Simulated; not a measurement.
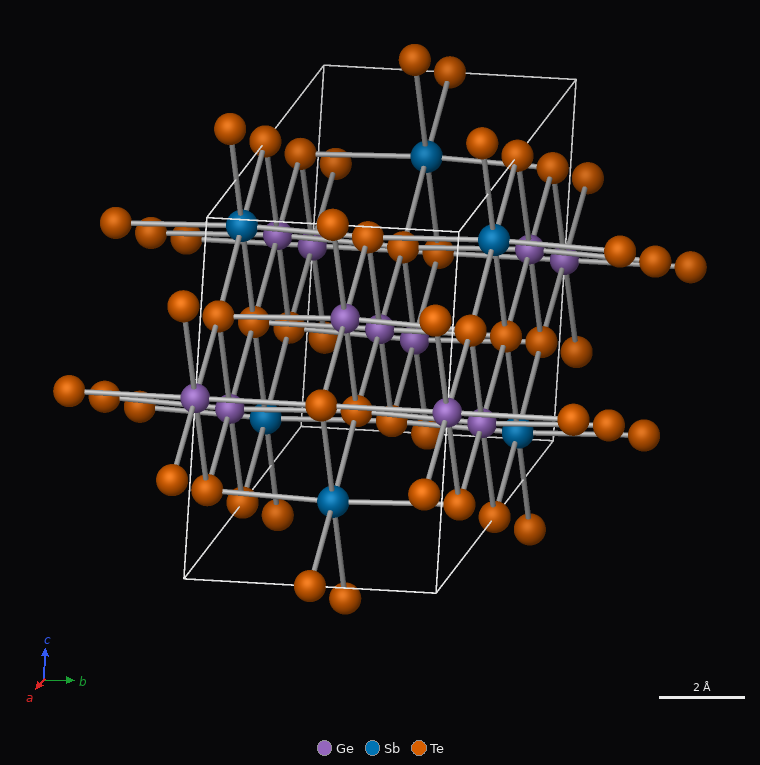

The structure as given in the input (ball-and-stick view of the cell 2 times as large as that of the calculation, set on its symmetry axes, seen slightly off an axis; bonded neighbours outside the cell are drawn too).

## Single-point calculation, with input and output: Ge3Sb2Te6

- system: Ge3Sb2Te6 (C2/m, 11 atoms in the cell)
- method: DFT PBE, scalar-relativistic, plane waves, PAW; levels and slopes on a dense k mesh at the converged density, no spin polarisation

The structure derives from a Materials Project entry. Figures and captions count atoms from 1; the log counts them from 0 in places.

Input:
```yaml
crystal:
  lattice:
    - [6.780218, -3.048075, 0.0]
    - [6.780218, 3.048075, 0.0]
    - [-2.642225, 0.0, 8.154663]
  atoms:
    - { symbol: Ge, position: [0.671357, 0.671357, 0.331745] }
    - { symbol: Ge, position: [0.0, 0.0, 0.5] }
    - { symbol: Ge, position: [0.328643, 0.328643, 0.668255] }
    - { symbol: Sb, position: [0.332908, 0.332908, 0.16303] }
    - { symbol: Sb, position: [0.667092, 0.667092, 0.83697] }
    - { symbol: Te, position: [0.167599, 0.167599, 0.344023] }
    - { symbol: Te, position: [0.5, 0.5, 0.5] }
    - { symbol: Te, position: [0.165301, 0.165301, 0.82428] }
    - { symbol: Te, position: [0.5, 0.5, 0.0] }
    - { symbol: Te, position: [0.832401, 0.832401, 0.655977] }
    - { symbol: Te, position: [0.834699, 0.834699, 0.17572] }
basis:
  ecutwfc: 420
kpoints:
  mp_grid: { grid: [8, 8, 6] }
hamiltonian:
  xc: pbe
  pseudopotentials: { kind: paw }
scf:
  occupations: { method: gaussian, width: 0.05 }
output:
  forces: true
  eigenvalues: true
  eigenstates:
    nscf_kmesh: { grid: [14, 14, 10] }
    top_band: c6
    de_dk: true
    localisation: true
  stress: true
checkpoint:
  write: ck
  compress: false
  write_wavefunctions: false
  write_every: 100000
```

Machine: 4 threads of Arm Neoverse N1, 98 GiB of memory available, shared host.

Run as:
```bash
dft run input.yaml --threads 4 --pin off --max-ram 9216MiB --backend cpu --events-out ev --progress --plain --runs-dir out
```

What the program printed:
```
Engine: dft, aarch64-unknown-linux-gnu
Pseudopotentials: kind: paw
Pseudopotential: Ge, paw, valence charge 14, recommended cutoff 420 eV (normal), Ge.paw
Pseudopotential: Sb, paw, valence charge 15, recommended cutoff 420 eV (normal), Sb.paw
Pseudopotential: Te, paw, valence charge 16, recommended cutoff 420 eV (normal), Te.paw
Functional definition: PBE
  parameter kappa = 0.804
  parameter beta = 0.06672455060314922
  exchange = pbe_x(kappa = kappa, mu = beta*pi^2/3)
  correlation = pbe_c(beta = beta)
Crystal: 11 atoms, lattice volume = 337.059 Å³
Basis set: ecut = 420 eV, 6599 PW (Γ), exchange–correlation on 100×100×120 points (8 copies of the dense FFT grid, shifted against one another)
Bands: 101, of which v1, the nominal top of the filled ones, is band 84 counted from 1 (83 counted from 0)
Symmetry: 4 space group operations
Space group: C2/m (ITA 12), of the structure as read, at distance tolerance 7.0e-5 Å
k-points: 114 of 384
Non-local potential: Ge, projectors of the file, l = 0: 2, l = 1: 2, l = 2: 3, l = 3: 1
Non-local potential: Sb, projectors of the file, l = 0: 2, l = 1: 2, l = 2: 2, l = 3: 2
Non-local potential: Te, projectors of the file, l = 0: 2, l = 1: 2, l = 2: 2, l = 3: 2
PAW form: soft (Blöchl's): semilocal exchange-correlation on the pseudo side does not see the compensation charge
PAW one-centre angular grid: Ge, 590 points (default); XC on 64 Gauss nodes
PAW one-centre angular grid: Sb, 590 points (default); XC on 64 Gauss nodes
PAW one-centre angular grid: Te, 590 points (default); XC on 64 Gauss nodes
Initial density: superposition of atomic densities (neutral atoms: chi_scale 0, normalization atom), corrected by the library's trained network
Initial wavefunctions: pseudopotential atomic-orbital guess
Functional: x = pbe(κ = 0.804, μ = 0.2195149727645171), c = pbe(β = 0.06672455060314922)
SCF iter   1: F=—  HF=-67734.117568 eV  |F-HF|=—  |Δ(HF+E_count)|=         —  Δρ=2.11e-3  dr2=5.78e-2  ethr=1.77e-3  ⟨swp⟩=6.1  Hψ=42978  notcnv=0  defer=142
preconditioner: auto → LDOS  [metal: Δε(μ)=0.030 eV  Ē_g=8.250 eV  σ=0.050 eV  W_gap=0.32  n_scr=76 (ndim 8)  ℏωp=15.4 eV  f_vac=0.043  D(μ)=1.52/eV (n_scr^D=2)  β→1.0]
SCF iter   2: F=—  HF=-67734.119554 eV  |F-HF|=—  |Δ(HF+E_count)|=   1.99e-3  Δρ=2.11e-3  dr2=9.06e-2  ethr=3.44e-5  ⟨swp⟩=3.0  Hψ=21119  notcnv=0  defer=1238
SCF iter   3: F=—  HF=-67734.102123 eV  |F-HF|=—  |Δ(HF+E_count)|=   1.74e-2  Δρ=4.29e-4  dr2=2.46e-3  ethr=3.44e-5  ⟨swp⟩=2.0  Hψ=13585  notcnv=0  defer=1238
SCF iter   4: F=—  HF=-67734.101718 eV  |F-HF|=—  |Δ(HF+E_count)|=   4.05e-4  Δρ=1.34e-4  dr2=2.28e-4  ethr=1.47e-6  ⟨swp⟩=2.0  Hψ=19857  notcnv=0  defer=1238
SCF iter   5: F=—  HF=-67734.101673 eV  |F-HF|=—  |Δ(HF+E_count)|=   4.53e-5  Δρ=2.56e-5  dr2=1.84e-6  ethr=1.36e-7  ⟨swp⟩=2.0  Hψ=16435  notcnv=0  defer=1238
SCF iter   6: F=—  HF=-67734.101612 eV  |F-HF|=—  |Δ(HF+E_count)|=   6.08e-5  Δρ=7.81e-6  dr2=1.93e-7  ethr=1.10e-9  ⟨swp⟩=2.0  Hψ=20984  notcnv=0  defer=1214
SCF iter   7: F=—  HF=-67734.101612 eV  |F-HF|=—  |Δ(HF+E_count)|=   1.46e-7  Δρ=2.70e-6  dr2=3.05e-8  ethr=1.15e-10  ⟨swp⟩=2.0  Hψ=19856  notcnv=0  defer=1214
SCF iter   8: F=—  HF=-67734.101612 eV  |F-HF|=—  |Δ(HF+E_count)|=   1.55e-8  Δρ=7.86e-7  dr2=2.96e-9  ethr=1.81e-11  ⟨swp⟩=2.0  Hψ=19856  notcnv=0  defer=1214
SCF iter   9: F=—  HF=-67734.101612 eV  |F-HF|=—  |Δ(HF+E_count)|=   1.60e-9  Δρ=2.22e-7  dr2=1.61e-10  ethr=1.76e-12  ⟨swp⟩=2.0  Hψ=18148  notcnv=0  defer=1214
SCF iter  10: F=—  HF=-67734.101612 eV  |F-HF|=—  |Δ(HF+E_count)|=  1.75e-10  Δρ=7.21e-8  dr2=1.35e-11  ethr=1.00e-12  ⟨swp⟩=2.0  Hψ=11255  notcnv=0  defer=1214
SCF iter  11: F=-67734.101612 eV  HF=-67734.101612 eV  |F-HF|=0.00e0  |Δ(HF+E_count)|=  4.37e-11  Δρ=1.86e-8  dr2=1.56e-12  ethr=1.00e-12  ⟨swp⟩=13.0  Hψ=67918  notcnv=0
SCF 1 converged in 11 iterations: F = -67734.101612 eV  dr2 = 1.56e-12
  greatest PAW one-centre occupation: 0.998 electrons in one spin orbital (limit 2), on the Ge atom at site 2 (counted from 0), in its partial waves of l = 2
```

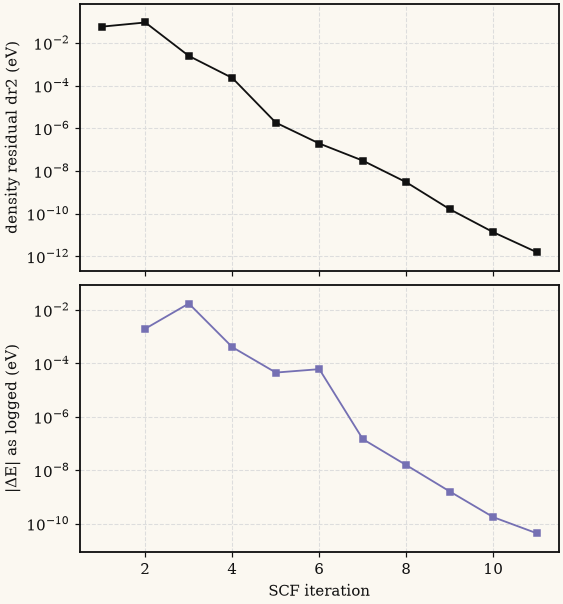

Convergence of the self-consistent field: density residual dr2 and size of the energy change against the SCF iteration. The residual falls almost steadily, with no more than small rises.

```
NSCF: frozen V_eff on 534 k-points
SCF converged after 11 iterations
Free energy (F): -67734.101612 eV
Harris-Foulkes:  -67734.101612 eV  (|F-HF|=0.00e0)
Internal energy: -67734.099412 eV  (E = F + TS)
E sigma→0 (E₀):  -67734.100512 eV
Entropy (-TS):   -0.002200 eV (-0.200 meV/atom)
Fermi energy:    8.390426 eV
--- Per-component energies (eV) ---
  E_band       = -2409.901794
  E_kinetic    = 1819.587771
  E_local      = -18624.715446  (includes V_loc(G=0)·N_el)
  E_nonlocal   = 102.584362
  E_hartree    = 9737.208995
  E_xc         = -1246.163829
  E_vxc        = -1006.101418  (∫ρ·V_xc dr)
  E_paw        = -43167.100985  (= ΣΔE_a)
  E_vpaw       = -4175.674883  (= ΣTr[D̂ρ^β])
  E_aug_tail   = -0.000220  (compensation charges beyond the density's cutoff)
  E_ewald      = -16355.500061
  E_smearing   = -0.002200  (= −TS)
  E_closure    = 0.000000  (closes the sum)
  Σ components = -67734.101612   (vs F -67734.101612, Δ=0.00e0)
--- Forces (eV/Å), atoms counted from 1 ---
  atom   1  Ge     0.00155185    -0.00000000     0.07224675
  atom   2  Ge     0.00000000     0.00000000    -0.00000000
  atom   3  Ge    -0.00155185     0.00000000    -0.07224675
  atom   4  Sb     0.06640944    -0.00000000     0.04914046
  atom   5  Sb    -0.06640944     0.00000000    -0.04914046
  atom   6  Te     0.02658595    -0.00000000     0.04639225
  atom   7  Te     0.00000000     0.00000000     0.00000000
  atom   8  Te    -0.07027888     0.00000000    -0.01694243
  atom   9  Te     0.00000000     0.00000000     0.00000000
  atom  10  Te    -0.02658595     0.00000000    -0.04639225
  atom  11  Te     0.07027888    -0.00000000     0.01694243
  max |Σ_I F_I| component: 1.04e-17 eV/Å
--- Stress (GPa, compression-positive) ---
        0.140921      -0.000000      -0.045340
       -0.000000      -0.058519      -0.000000
       -0.045340      -0.000000       0.292027
  P = ⅓ Tr σ = 0.1248 GPa (1.248 kbar)
--- Band table (eV; the first three rows and the last of 114) ---
  k-point 0: bands = ["-28.4711", "-28.4710", "-28.4651", "-28.4642", "-28.4005", "-28.4004", "-28.3754", "-28.3753", "-28.3683", "-28.3638", "-28.3635", "-28.3582", "-28.3281", "-28.2894", "-28.2872", "-28.1166", "-28.1161", "-28.1114", "-28.1112", "-28.0742", "-28.0741", "-28.0537", "-28.0522", "-28.0476", "-28.0471", "-27.8261", "-27.8154", "-27.6989", "-27.6455", "-27.6225", "-21.0672", "-21.0642", "-21.0626", "-21.0594", "-21.0485", "-21.0481", "-21.0480", "-21.0472", "-21.0443", "-21.0437", "-16.3944", "-16.3887", "-16.3821", "-16.3808", "-16.3749", "-16.1810", "-16.1808", "-16.1758", "-16.1755", "-16.1633", "-16.1616", "-16.1592", "-16.1584", "-16.1569", "-16.1566", "-4.4206", "-2.9817", "-2.7921", "-2.3450", "-2.2053", "-1.9736", "-0.7515", "-0.0756", "0.6741", "0.8917", "2.8625", "3.1612", "3.3065", "3.8106", "4.7106", "4.7974", "4.8046", "4.8325", "5.3217", "5.9065", "6.0622", "6.0970", "6.2553", "6.6582", "6.9475", "6.9631", "7.6051", "7.9241", "8.0851", "9.8866", "10.6043", "10.7550", "10.8038", "11.2086", "11.2180", "11.6918", "11.8992", "11.9189", "11.9593", "12.9030", "12.9338", "13.1818", "13.4609", "13.5205", "13.8704", "13.9000"]
  k-point 1: bands = ["-28.4711", "-28.4710", "-28.4651", "-28.4642", "-28.4005", "-28.4004", "-28.3754", "-28.3753", "-28.3683", "-28.3638", "-28.3635", "-28.3582", "-28.3281", "-28.2894", "-28.2872", "-28.1166", "-28.1161", "-28.1114", "-28.1112", "-28.0742", "-28.0741", "-28.0537", "-28.0522", "-28.0476", "-28.0471", "-27.8261", "-27.8154", "-27.6988", "-27.6455", "-27.6225", "-21.0671", "-21.0642", "-21.0626", "-21.0593", "-21.0485", "-21.0481", "-21.0479", "-21.0472", "-21.0443", "-21.0437", "-16.3944", "-16.3887", "-16.3821", "-16.3808", "-16.3749", "-16.1810", "-16.1808", "-16.1758", "-16.1755", "-16.1633", "-16.1616", "-16.1592", "-16.1584", "-16.1569", "-16.1566", "-4.3709", "-3.2908", "-2.5490", "-2.3474", "-2.1927", "-1.9569", "-0.7332", "-0.0637", "0.7754", "0.8560", "2.7179", "3.2707", "3.2932", "3.8558", "4.1464", "4.6186", "4.8456", "5.0959", "5.3176", "5.4725", "6.1000", "6.2309", "6.7261", "6.7968", "7.1792", "7.3128", "7.5385", "7.8703", "8.1908", "9.6626", "9.7886", "10.5049", "11.0446", "11.1953", "11.4073", "11.5335", "11.9177", "11.9539", "12.6006", "12.7020", "12.9999", "13.0695", "13.4148", "13.6399", "13.8448", "13.8850"]
  k-point 2: bands = ["-28.4711", "-28.4710", "-28.4651", "-28.4642", "-28.4005", "-28.4004", "-28.3754", "-28.3753", "-28.3683", "-28.3638", "-28.3635", "-28.3582", "-28.3281", "-28.2894", "-28.2872", "-28.1166", "-28.1161", "-28.1114", "-28.1112", "-28.0742", "-28.0741", "-28.0537", "-28.0522", "-28.0476", "-28.0471", "-27.8261", "-27.8154", "-27.6988", "-27.6455", "-27.6225", "-21.0670", "-21.0643", "-21.0626", "-21.0593", "-21.0485", "-21.0482", "-21.0480", "-21.0471", "-21.0442", "-21.0437", "-16.3944", "-16.3887", "-16.3821", "-16.3808", "-16.3749", "-16.1810", "-16.1808", "-16.1758", "-16.1755", "-16.1633", "-16.1616", "-16.1592", "-16.1584", "-16.1569", "-16.1567", "-4.2235", "-3.6638", "-2.3745", "-2.3495", "-2.1701", "-1.9170", "-0.6791", "0.0100", "0.6348", "1.1296", "2.4313", "3.2719", "3.5054", "3.6055", "3.9424", "4.5453", "4.6355", "4.8040", "4.8590", "5.9538", "6.1990", "6.6262", "6.9178", "7.1043", "7.4648", "7.7529", "7.7572", "8.0494", "8.1575", "9.1103", "9.2513", "10.0152", "10.5357", "11.1835", "11.2775", "11.8832", "12.0227", "12.1825", "12.5039", "12.9533", "13.1103", "13.4489", "13.5077", "13.5094", "13.8882", "13.9411"]
  k-point 113: bands = ["-28.4711", "-28.4710", "-28.4651", "-28.4642", "-28.4005", "-28.4004", "-28.3754", "-28.3753", "-28.3683", "-28.3638", "-28.3635", "-28.3582", "-28.3281", "-28.2894", "-28.2872", "-28.1165", "-28.1161", "-28.1114", "-28.1112", "-28.0742", "-28.0741", "-28.0537", "-28.0522", "-28.0476", "-28.0471", "-27.8261", "-27.8154", "-27.6988", "-27.6455", "-27.6225", "-21.0671", "-21.0642", "-21.0626", "-21.0594", "-21.0487", "-21.0484", "-21.0480", "-21.0466", "-21.0442", "-21.0438", "-16.3944", "-16.3887", "-16.3821", "-16.3808", "-16.3749", "-16.1810", "-16.1808", "-16.1758", "-16.1755", "-16.1633", "-16.1616", "-16.1592", "-16.1584", "-16.1569", "-16.1567", "-3.9870", "-3.3753", "-2.9287", "-2.7647", "-2.2145", "-2.1929", "-0.0788", "0.0715", "1.0771", "1.4356", "1.8021", "3.3178", "3.3912", "4.6048", "4.7387", "4.8993", "4.9403", "5.0821", "5.3069", "5.5034", "5.6891", "5.7018", "6.1737", "6.1901", "6.4150", "6.7552", "7.6247", "7.7325", "7.8593", "10.0645", "10.8256", "10.8883", "11.6182", "11.6354", "11.8512", "11.9784", "11.9887", "12.1440", "12.3525", "12.4374", "12.5637", "12.7798", "12.7865", "12.8531", "12.9665", "13.1827"]
--- Fermi surface from the table of eigenstates, both spin states counted (twice the sheets' area in a run without spin) ---
  How far the three rows differ hints at the mesh's error and does not bound it.
  reading                E - E_F (eV)   area (Å⁻²)  resistivity times mean free path along x, y, z (Ω·m²), under one mean free path over the surface
  by tetrahedra               -0.0119        1.632  2.9674e-14  1.4405e-14  1.8610e-14
  by the states' slopes       -0.0148        4.416  1.6721e-14  4.6234e-15  8.1639e-15
  on every second point  not read: on its mesh, or on one of the eight of every second point, the electrons fill whole bands (an insulator's do; a metal wants a denser output.eigenstates.nscf_kmesh)
```

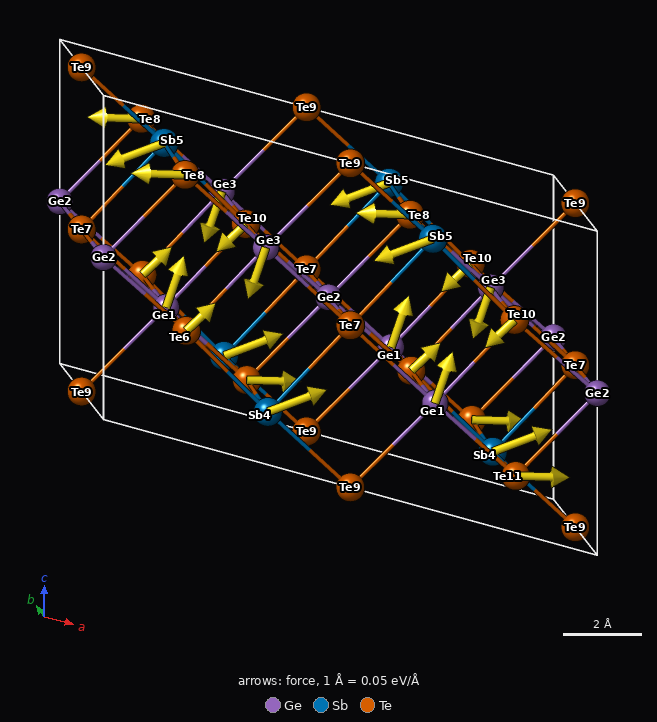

Forces on the atoms as yellow arrows (ball-and-stick view of the cell 2 times as large as that of the calculation, set on its symmetry axes, seen slightly off an axis; atoms are numbered from 1 in the order of the input). The largest act on Sb4, Sb5 (0.08 eV/Å); Te8, Te11 (0.07 eV/Å); Ge1, Ge3 (0.07 eV/Å); Te6, Te10 (0.05 eV/Å). The geometry is not a stationary point of this energy.

Summary:

```json
{"quantity": "outcome", "value": "converged"}
{"quantity": "space group (tolerance 0.01 Å)", "value": "C2/m (12)"}
{"quantity": "electrons treated", "value": "168"}
{"quantity": "free energy", "value": "−67734.1016 eV"}
{"quantity": "Fermi energy", "value": "8.390 eV"}
{"quantity": "pressure", "value": "0.12 GPa"}
{"quantity": "largest force (length of the vector)", "value": "0.083 eV/Å"}
{"quantity": "wall time", "value": "12 min (CPU time 47 min)"}
{"quantity": "peak memory", "value": "6.4 GiB"}
```
